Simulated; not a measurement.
# Cost against accuracy in the optics of AlN

Settings are changed, step by step, from a base run on AlN.

Program: an electronic-structure code. Level of theory: DFT, PBE, plane-wave PAW, default files, scalar-relativistic, independent-particle optical response without local fields. Results are calculated unless marked as measured.

In doubt: masses and optical values from hybrid runs of this build are listed as unsure, which bears on optical spectra.

**1. The starting structure**

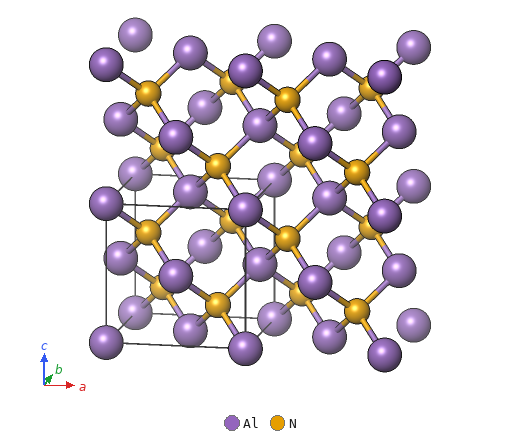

The cell as given, slightly off an axis (aluminium purple, nitrogen orange). 2×1×2 cells are drawn. This picture shows the conventional cell, with its axes. Bonds to atoms that aren't drawn are left out. Some periodic images of atoms are drawn too.

**2. Spectrum**

With the density converged, the vertical transitions are summed over the zone.

input.yaml reads:

```yaml
crystal:
  lattice:
    - [0.0, 2.1839935596, 2.1839935596]
    - [2.1839935596, 0.0, 2.1839935596]
    - [2.1839935596, 2.1839935596, 0.0]
  atoms:
    - { symbol: Al, position: [0.0, 0.0, 0.0] }
    - { symbol: "N", position: [0.25, 0.25, 0.25] }
kpoints:
  mp_grid: { grid: [9, 9, 9] }
scf:
  occupations: { method: fixed }
hamiltonian:
  xc: pbe
  pseudopotentials: { kind: paw }
output:
  optics:
    e_range: [0, 20]
    de: 0.05
    sigma: 0.1
    nscf_kmesh: { grid: [10, 10, 10] }
    bands: { spectra_wanted_up_to: 20 }
```

On the command line:

```sh
> dft run input.yaml --threads 4 --pin off --max-ram 8192MiB --backend cpu --events-out ev --progress --plain --runs-dir out
```

Numbers of over 12 decimals in the logs are rounded to 6 here.

The program printed:

```text
[...]
Crystal: 2 atoms, lattice volume = 20.835 Å³
Basis set: ecut = 420 eV, 411 PW (Γ)
Bands: 8, of which v1, the nominal top of the filled ones, is band 4 counted from 1 (3 counted from 0)
[...]
Space group: F-43m (ITA 216), of the structure as read, at distance tolerance 2.8e-5 Å
k-points: 35 of 729 (time reversal used)
[...]
preconditioner: auto → none  [insulator: Δε(μ)=3.511 eV  Ē_g=15.405 eV  n_scr=0 (ndim 8)  ℏωp=23.0 eV  f_vac=0.000  ε∞_Penn≈3.2]
[...]
SCF 1 converged in 6 iterations: F = -924.203489 eV  dr2 = 4.40e-12
[...]
SCF converged after 6 iterations
Free energy (F): -924.203489 eV
[...]
Fermi energy:    6.970758 eV
[...]
(head of the table of spectra)
# eps_inf(xx yy zz) = 4.726517 4.726517 4.726517
# eps_inf_bands = all
# eps_inf_summed_bands(xx yy zz) = 4.692795 4.692795 4.692795
# eps_inf_completed(xx yy zz) = 4.726517 4.726517 4.726517
# k_sum = mesh_cells
# eps2_relative_error = 0.0009
# eps_inf_relative_error = 0.0038
# f_sum_n_eff(xx yy zz) = 6.264909 6.264909 6.264909 of n_electrons = 8.000000
# f_sum_n_eff_momentum_only(xx yy zz) = 6.648515 6.648515 6.648515
# n_bands = 16
# n_bands_set_by = photon_energy
# valid_up_to_ev = 30.920630
# evaluated_top_ev = 50.000000
# all_electron_strengths = true
# band_completion = completed
# lanczos_steps = 8
# wanted_up_to_ev = 20.000000
# change_inside_cells = 0.0011 (estimated)
```

The job ended after 1.4 s (4 threads of Intel Xeon 6975P-C (Granite Rapids), shared host; peak memory 0.52 GiB; 4.7 s of CPU time).

This step gave:

| Item | Value |
| --- | --- |
| electronic dielectric constant ε∞, mean over x, y and z (by symmetry where fewer were run) | 4.727 |
| absorption onset, first axis (α over 10⁴ cm⁻¹, or the direct gap if that lies higher) | 4.186 eV |
| main peak of Im epsilon, first axis | 8.000 eV |
| least direct gap on the mesh | 4.186 eV |
| bands summed | 16 |
| spectra valid up to | 30.92 eV |
| program's estimate of the k-sum error in Im epsilon | 0.09 % |
| electrons in the f-sum | 6.265 |

The Im ε, any direction has structure finer than the step of the table below, so its rows give means over 1 eV, whole bins alone (the curve runs from 0 to 20 eV). Peaks (eV: height): 8.0: 8.89, 9.8: 5.22, 11.2: 7.26, 12.8: 6.47.

The Im ε, any direction by photon energy; means over each step:

```csv
photon energy (eV),"Im ε, any direction"
3,0
4,0.132
5,1.41
6,4.14
7,7.03
8,7.35
9,3.42
10,4.52
11,5.74
12,5.62
13,5.03
14,2.97
15,1.95
16,1.13
17,0.826
18,0.568
19,0.382
```

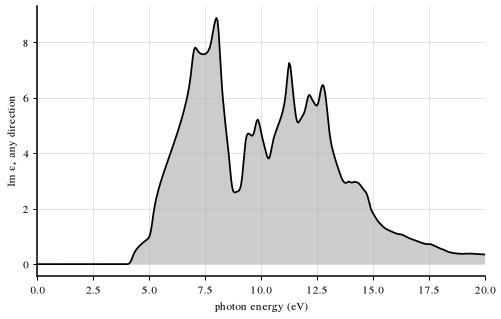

Im ε, any direction against photon energy.

**3. Base functional on a coarse mesh, 9×9×9**

To tell the functional's effect from that of the sum over k, the base functional is repeated as a sum at the points of a coarse mesh.

input.yaml, the sections that differ from step 2:

```yaml
kpoints:
  mp_grid: { grid: [7, 7, 7] }
scf:
  occupations: { method: fixed }
  n_extra_bands: 12
output:
  optics:
    e_range: [0, 12]
    de: 0.05
    sigma: 0.2
    nscf_kmesh: { grid: [9, 9, 9] }
    kdotp_interpolation: "off"
    bands: scf
# crystal, hamiltonian: as in step 2
```

The program printed:

```text
[...]
Crystal: 2 atoms, lattice volume = 20.835 Å³
Basis set: ecut = 420 eV, 411 PW (Γ)
Bands: 16, of which v1, the nominal top of the filled ones, is band 4 counted from 1 (3 counted from 0)
[...]
k-points: 20 of 343 (time reversal used)
[...]
SCF 1 converged in 6 iterations: F = -924.202934 eV  dr2 = 5.16e-12
[...]
SCF converged after 6 iterations
Free energy (F): -924.202934 eV
[...]
Fermi energy:    6.971359 eV
[...]
(head of the table of spectra)
# eps_inf(xx yy zz) = 4.701058 4.701058 4.701058
# eps_inf_bands = summed_by_request
# eps_inf_summed_bands(xx yy zz) = 4.701058 4.701058 4.701058
# k_sum = mesh_points (output.optics.kdotp_interpolation: off)
# eps_inf_relative_error = 0.0090
# f_sum_n_eff(xx yy zz) = 6.267559 6.267559 6.267559 of n_electrons = 8.000000
# f_sum_n_eff_momentum_only(xx yy zz) = 6.651015 6.651015 6.651015
# n_bands = 16
# valid_up_to_ev = 30.665958
# evaluated_top_ev = 50.500000
# all_electron_strengths = true
```

It took 0.71 s on 4 threads; peak memory 0.32 GiB.

Read-outs, printed or worked out from the files:

```
electronic dielectric constant ε∞, mean over x, y and z (by symmetry where fewer were run) : 4.701
spectra valid up to                                                                        : 30.67 eV
electrons in the f-sum                                                                     : 6.268
```

The sum runs over mesh points 0.28 Å⁻¹ apart with no interpolation, so peaks are partly noise of the mesh and static values carry its error.

The runs together. Table of Im ε by photon energy; read off at these points:

```csv
photon energy (eV),base run,"base functional on a coarse mesh, 9×9×9"
3.0,0,0
4.0,6.0e-4,0.247
5.0,0.984,2.29
6.0,4.12,4.00
6.5,5.39,8.58
7.0,7.74,5.97
7.2,7.67,9.11
8.0,8.89,7.64
9.0,2.65,3.79
9.8,5.17,6.16
10.0,4.75,6.55
11.0,5.65,4.68
11.2,7.01,5.11
12.0,5.70,5.58
12.8,6.40,-
13.0,5.11,-
14.0,2.95,-
15.0,1.83,-
16.0,1.11,-
17.0,0.818,-
18.0,0.563,-
19.0,0.372,-
20.0,0.344,-
```

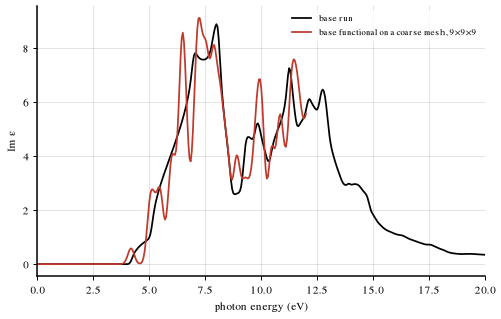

Im ε against photon energy.

ε∞ goes from 4.73 to 4.70 and the least direct gap stays at 4.19 eV, in 49 % of the base run's time. The lines are 0.2 eV wide here and 0.1 eV there, which moves peaks by itself. This run lacks the estimate for the higher bands; the summed bands alone gave 4.69 in the other.

**4. Hybrid HSE06**

A hybrid functional mixes in exact exchange, which opens the gap towards quasiparticle values at a higher cost.

This step: DFT, HSE06, plane-wave PAW, default files, scalar-relativistic, independent-particle optical response without local fields.

Edit input.yaml of step 3 so:

```diff
@@ -14,3 +14,3 @@
 hamiltonian:
-  xc: pbe
+  xc: hse06
   pseudopotentials: { kind: paw }
@@ -22,3 +22,2 @@
     nscf_kmesh: { grid: [9, 9, 9] }
-    kdotp_interpolation: "off"
     bands: scf
```

The program printed:

```text
[...]
Crystal: 2 atoms, lattice volume = 20.835 Å³
Basis set: ecut = 420 eV, 411 PW (Γ)
Bands: 16, of which v1, the nominal top of the filled ones, is band 4 counted from 1 (3 counted from 0)
[...]
k-points: 20 of 343 (time reversal used)
[...]
SCF 3 converged in 5 iterations: F = -924.659678 eV  dr2 = 1.02e-12
[...]
Free energy (F): -924.659678 eV
[...]
Fermi energy:    6.037507 eV
[...]
(head of the table of spectra)
# eps_inf(xx yy zz) = 3.932203 3.932203 3.932203
# eps_inf_bands = summed_by_request
# eps_inf_summed_bands(xx yy zz) = 3.932203 3.932203 3.932203
# k_sum = mesh_points (a hybrid's exchange is known at the k-points alone)
# f_sum_n_eff(xx yy zz) = 7.042443 7.042443 7.042443 of n_electrons = 8.000000
# f_sum_n_eff_momentum_only(xx yy zz) = 5.889963 5.889963 5.889963
# n_bands = 16
# valid_up_to_ev = 21.040657
# evaluated_top_ev = 54.600000
# all_electron_strengths = true
```

It took 2.1 min on 4 threads; peak memory 0.88 GiB.

Numbers from this step:

* electronic dielectric constant ε∞, mean over x, y and z (by symmetry where fewer were run): 3.932
* least direct gap on the mesh: 5.559 eV
* spectra valid up to: 21.04 eV
* electrons in the f-sum: 7.042

The sum runs over mesh points 0.28 Å⁻¹ apart with no interpolation, so peaks are partly noise of the mesh and static values carry its error.

The Im ε has structure finer than the step of the table below, so its rows give means over 1 eV, whole bins alone (the curve runs from 0 to 12 eV). Peaks (eV: height): yardstick 5.5: 2.87, 6.5: 8.58, 7.2: 9.12, 9.9: 6.85, 10.8: 5.56, 11.4: 7.59; hybrid HSE06 6.8: 2.36, 8.0: 7.37, 8.8: 8.10, 10.6: 3.88, 11.7: 6.21.

The runs together. The Im ε by photon energy; means over each step:

```csv
photon energy (eV),yardstick,hybrid HSE06
3,0,0
4,0.205,0
5,1.67,0.0524
6,4.03,0.565
7,6.99,2.20
8,7.01,4.72
9,3.47,6.98
10,4.81,4.54
11,5.39,3.61
```

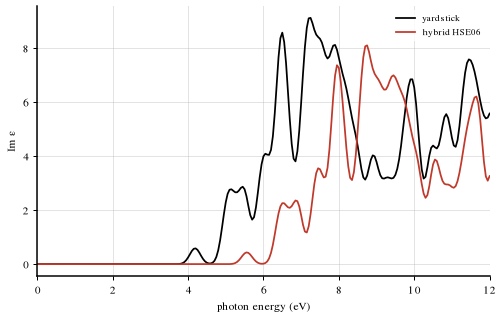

Im ε against photon energy.

Against “base functional on a coarse mesh, 9×9×9”: ε∞ goes from 4.70 to 3.93 and the least direct gap goes from 4.19 to 5.56 eV, at 175 times that run's time.

**5. Functional LDA**

Another local or semilocal functional on the same cell shows how much of the result is the choice of functional.

This step: DFT, LDA, plane-wave PAW, default files, scalar-relativistic, independent-particle optical response without local fields.

input.yaml reads:

```yaml
crystal:
  lattice:
    - [0.0, 2.1839935596, 2.1839935596]
    - [2.1839935596, 0.0, 2.1839935596]
    - [2.1839935596, 2.1839935596, 0.0]
  atoms:
    - { symbol: Al, position: [0.0, 0.0, 0.0] }
    - { symbol: "N", position: [0.25, 0.25, 0.25] }
kpoints:
  mp_grid: { grid: [9, 9, 9] }
scf:
  occupations: { method: fixed }
hamiltonian:
  xc: lda
  pseudopotentials: { kind: paw }
output:
  optics:
    e_range: [0, 20]
    de: 0.05
    sigma: 0.1
    nscf_kmesh: { grid: [10, 10, 10] }
    bands: { spectra_wanted_up_to: 20 }
```

The program printed:

```text
[...]
Crystal: 2 atoms, lattice volume = 20.835 Å³
Basis set: ecut = 420 eV, 411 PW (Γ)
Bands: 8, of which v1, the nominal top of the filled ones, is band 4 counted from 1 (3 counted from 0)
[...]
k-points: 35 of 729 (time reversal used)
[...]
SCF 1 converged in 7 iterations: F = -889.807729 eV  dr2 = 2.10e-13
[...]
SCF converged after 7 iterations
Free energy (F): -889.807729 eV
[...]
Fermi energy:    6.676008 eV
[...]
(head of the table of spectra)
# eps_inf(xx yy zz) = 4.794650 4.794650 4.794650
# eps_inf_bands = all
# eps_inf_summed_bands(xx yy zz) = 4.760306 4.760306 4.760306
# eps_inf_completed(xx yy zz) = 4.794650 4.794650 4.794650
# k_sum = mesh_cells
# eps2_relative_error = 0.0008
# eps_inf_relative_error = 0.0038
# f_sum_n_eff(xx yy zz) = 6.236965 6.236965 6.236965 of n_electrons = 8.000000
# f_sum_n_eff_momentum_only(xx yy zz) = 6.652797 6.652797 6.652797
# n_bands = 16
# n_bands_set_by = photon_energy
# valid_up_to_ev = 30.727358
# evaluated_top_ev = 49.500000
# all_electron_strengths = true
# band_completion = completed
# lanczos_steps = 8
# wanted_up_to_ev = 20.000000
# change_inside_cells = 0.0012 (estimated)
```

Wall time 1.5 s (4 threads); peak memory 0.52 GiB; 4.7 s of CPU time.

Numbers from this step:

* electronic dielectric constant ε∞, mean over x, y and z (by symmetry where fewer were run): 4.795
* absorption onset, first axis (α over 10⁴ cm⁻¹, or the direct gap if that lies higher): 4.229 eV
* main peak of Im epsilon, first axis: 7.926 eV
* least direct gap on the mesh: 4.229 eV
* spectra valid up to: 30.73 eV
* program's estimate of the k-sum error in Im epsilon: 0.08 %
* electrons in the f-sum: 6.237

The Im ε has structure finer than the step of the table below, so its rows give means over 2 eV, whole bins alone (the curve runs from 0 to 20 eV). Peaks (eV: height): base run 8.0: 8.89, 9.8: 5.22, 11.2: 7.26, 12.8: 6.47; functional LDA 8.0: 9.17, 9.8: 5.39, 11.1: 7.51, 12.6: 6.77.

The runs together. Im ε against photon energy; means over each step:

```csv
photon energy (eV),base run,functional LDA
2,0,0
4,0.263,0.249
6,4.18,4.42
8,6.34,6.31
10,4.47,4.91
12,5.94,5.92
14,3.08,2.84
16,1.17,1.10
18,0.570,0.533
```

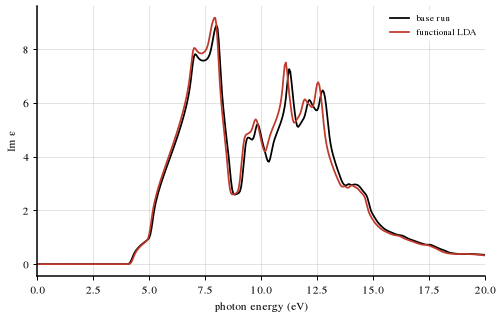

Im ε against photon energy.

ε∞ goes from 4.73 to 4.79, the least direct gap goes from 4.19 to 4.23 eV, the onset goes from 4.19 to 4.23 eV and the main peak goes from 8.00 to 7.93 eV, at about the same cost.

**6. Functional r2SCAN**

r2SCAN is a meta-GGA; through the kinetic-energy density it tends to open gaps somewhat over a GGA.

This step: DFT, r2SCAN, plane-wave PAW, default files, scalar-relativistic, independent-particle optical response without local fields.

Edit input.yaml of step 5 so:

```diff
@@ -13,3 +13,3 @@
 hamiltonian:
-  xc: lda
+  xc: r2scan
   pseudopotentials: { kind: paw }
```

The program printed:

```text
[...]
Crystal: 2 atoms, lattice volume = 20.835 Å³
Basis set: ecut = 500 eV, 531 PW (Γ), exchange–correlation on 96×96×96 points (64 copies of the dense FFT grid, shifted against one another)
Bands: 8, of which v1, the nominal top of the filled ones, is band 4 counted from 1 (3 counted from 0)
[...]
k-points: 35 of 729 (time reversal used)
[...]
SCF 1 converged in 9 iterations: F = -928.437157 eV  dr2 = 1.50e-12
[...]
SCF converged after 9 iterations
Free energy (F): -928.437157 eV
[...]
Fermi energy:    6.703691 eV
[...]
(head of the table of spectra)
# eps_inf(xx yy zz) = 4.248397 4.248397 4.248397
# eps_inf_bands = all
# eps_inf_summed_bands(xx yy zz) = 4.216717 4.216717 4.216717
# eps_inf_completed(xx yy zz) = 4.248397 4.248397 4.248397
# k_sum = mesh_cells
# eps2_relative_error = 0.0009
# eps_inf_relative_error = 0.0039
# f_sum_n_eff(xx yy zz) = 6.614865 6.614865 6.614865 of n_electrons = 8.000000
# f_sum_n_eff_momentum_only(xx yy zz) = 6.366173 6.366173 6.366173
# n_bands = 16
# n_bands_set_by = photon_energy
# valid_up_to_ev = 32.499878
# evaluated_top_ev = 52.600000
# all_electron_strengths = true
# band_completion = completed
# lanczos_steps = 7
# wanted_up_to_ev = 20.000000
# change_inside_cells = 0.0007 (estimated)
```

The job ended after 2.1 s (4 threads; peak memory 0.57 GiB).

Numbers from this step:

```
electronic dielectric constant ε∞, mean over x, y and z (by symmetry where fewer were run) : 4.248
absorption onset, first axis (α over 10⁴ cm⁻¹, or the direct gap if that lies higher)      : 4.853 eV
main peak of Im epsilon, first axis                                                        : 8.760 eV
least direct gap on the mesh                                                               : 4.853 eV
spectra valid up to                                                                        : 32.50 eV
program's estimate of the k-sum error in Im epsilon                                        : 0.09 %
electrons in the f-sum                                                                     : 6.615
```

The Im ε has structure finer than the step of the table below, so its rows give means over 1 eV, whole bins alone (the curve runs from 0 to 20 eV). Peaks (eV: height): base run 8.0: 8.89, 9.8: 5.22, 11.2: 7.26, 12.8: 6.47; functional r2SCAN 8.8: 8.08, 10.7: 4.63, 12.2: 6.64.

The runs together. The Im ε by photon energy; means over each step:

```csv
photon energy (eV),base run,functional r2SCAN
3,0,0
4,0.132,0
5,1.41,0.325
6,4.14,2.01
7,7.03,4.37
8,7.35,6.69
9,3.42,5.89
10,4.52,3.40
11,5.74,4.03
12,5.62,5.43
13,5.03,5.42
14,2.97,4.60
15,1.95,2.91
16,1.13,1.85
17,0.826,1.15
18,0.568,0.856
19,0.382,0.585
```

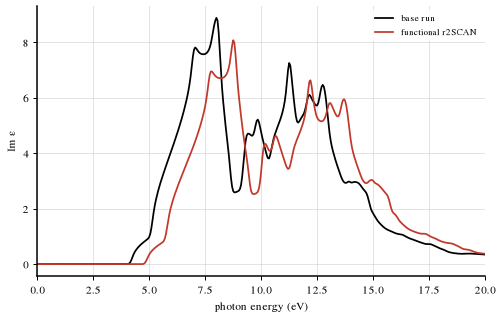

Im ε, plotted against photon energy.

ε∞ goes from 4.73 to 4.25, the least direct gap goes from 4.19 to 4.85 eV, the onset goes from 4.19 to 4.85 eV and the main peak goes from 8.00 to 8.76 eV, at 1.4 times the base run's time.

**7. Static response with local fields, r2SCAN**

A static field by perturbation theory: the induced potential is included, and the Born charges come with it.

This step: DFT, r2SCAN, plane-wave PAW, default files, scalar-relativistic, static field response by perturbation theory with local fields.

input.yaml, the sections that differ from step 6:

```yaml
dielectric: {}
# crystal, kpoints, scf, hamiltonian: as in step 6
# output: removed
```

The program printed:

```text
[...]
Crystal: 2 atoms, lattice volume = 20.835 Å³
Basis set: ecut = 500 eV, 531 PW (Γ), exchange–correlation on 96×96×96 points (64 copies of the dense FFT grid, shifted against one another)
Bands: 8, of which v1, the nominal top of the filled ones, is band 4 counted from 1 (3 counted from 0)
[...]
k-points: 125 of 729 (irreducible under 4 space group operations, time reversal used)
[...]
SCF 1 converged in 8 iterations: F = -928.437157 eV  dr2 = 8.96e-11
[...]
DFPT response loops at Γ: preconditioner auto → none (the input reference at scf.mixing.eps_inf says where Resta's filter doesn't serve); β = 0.50; Broyden in place of MSR1
[...]
Bands: 5, of which v1, the nominal top of the filled ones, is band 4 counted from 1 (3 counted from 0)
k-points: 110 of 1000 (irreducible under 6 space group operations, time reversal used)
[...]
SCF 1 converged in 2 iterations: F = -928.436521 eV  dr2 = 8.32e-8
[...]
SCF converged after 8 iterations
Free energy (F): -928.437157 eV
[...]
Fermi energy:    6.703683 eV
[...]
ε∞ (high-frequency dielectric tensor):
[...]
solved inside a basis spanned on kpoints, on 10×10×10 k-points, its susceptibility summed on 14×14×14: ε∞ is read to err by 1.1e-2, Z* by 8.2e-3 e (field_mesh: kpoints solves on kpoints); Z* is corrected for what the basis lacks
```

Run time: 6.4 s. Hardware: 4 threads; peak memory 0.64 GiB.

This step gave:

| Item | Value |
| --- | --- |
| electronic dielectric constant ε∞, mean over x, y and z (by symmetry where fewer were run) | 4.254 |

ε∞ with local fields:

```
4.25 0.00 0.00
0.00 4.25 0.00
0.00 0.00 4.25
```

Diagonal elements. Born, by row:

```csv
atom,Z*xx (e),Z*yy (e),Z*zz (e)
Al1,2.544,2.544,2.544
N2,-2.544,-2.544,-2.544
```

The ε∞ with local fields is isotropic, 4.25.

**8. Cost and result**

Missteps, static runs and runs along another axis are left out of this table.

Times are for 4 threads of Intel Xeon 6975P-C (Granite Rapids), shared host. The runs compared:

```csv
no.,run,"electronic dielectric constant ε∞, mean over x, y and z (by symmetry where fewer were run)",least direct gap on the mesh (eV),time,memory (GiB)
1,spectrum,4.727,4.186,1.4 s,0.52
2,"base functional on a coarse mesh, 9×9×9 (k not converged)",4.701,4.186,0.71 s,0.32
3,hybrid HSE06 (k not converged),3.932,5.559,2.1 min,0.88
4,functional LDA,4.795,4.229,1.5 s,0.52
5,functional r2SCAN,4.248,4.853,2.1 s,0.57
```

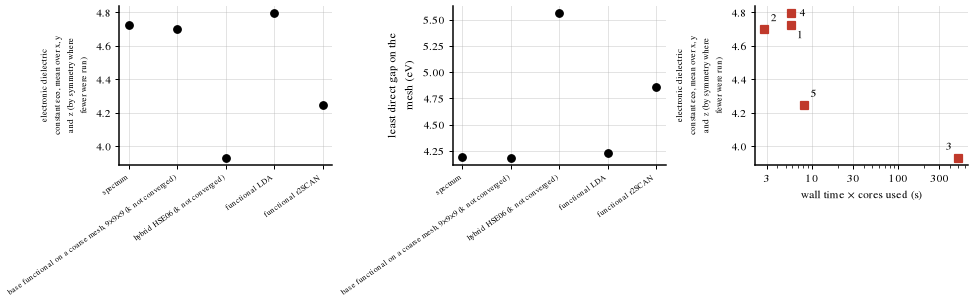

The series as plots; the last panel sets the first result against cost, with the runs numbered as in the table.

**9. Summary of results**

```yaml
electronic_dielectric_constant_eps_infinity_mean_over_x_y_and_z_by_symmetry_where_fewer_were_run_independent_particles: 4.73
absorption_onset_first_axis_alpha_over_1e4_cm_minus1_or_the_direct_gap_if_that_lies_higher: 4.19 eV
main_peak_of_im_epsilon_first_axis: 8.00 eV
electronic_dielectric_constant_eps_infinity_mean_over_x_y_and_z_by_symmetry_where_fewer_were_run_static_response_with_local_fields_r2scan: 4.25
```

**Reading.** ε∞ moves most in “hybrid HSE06, against base functional on a coarse mesh, 9×9×9” (-16 %), “functional r2SCAN” (-10 %) and “functional LDA” (+1 %). Absorption passes 10⁴ cm⁻¹ from the direct gap on, 4.19 eV, in the ultraviolet, so the visible is passed. Across the runs of step 8 the electronic dielectric constant ε∞, mean over x, y and z (by symmetry where fewer were run) runs from 3.93 (hybrid HSE06 (k not converged)) to 4.79 (functional LDA), while the wall time spans a factor of 175. In the base spectrum excitons and phonon-assisted transitions are missing, and so are local fields; PBE gaps are as a rule too small, which pulls the onset down and ε∞ up. In the base run ε includes the program's bounded estimate of what the bands above those summed add.

[Logs are printed without paths, hosts, clocks, repeated set-up lines and the standing remarks that a program may print on its own settings, such as how far it seeks lower states.]

[Hosts, paths, dates, database ids (printed as entryN), source tags and the programs' standing remarks are cut or masked in the printed files.]
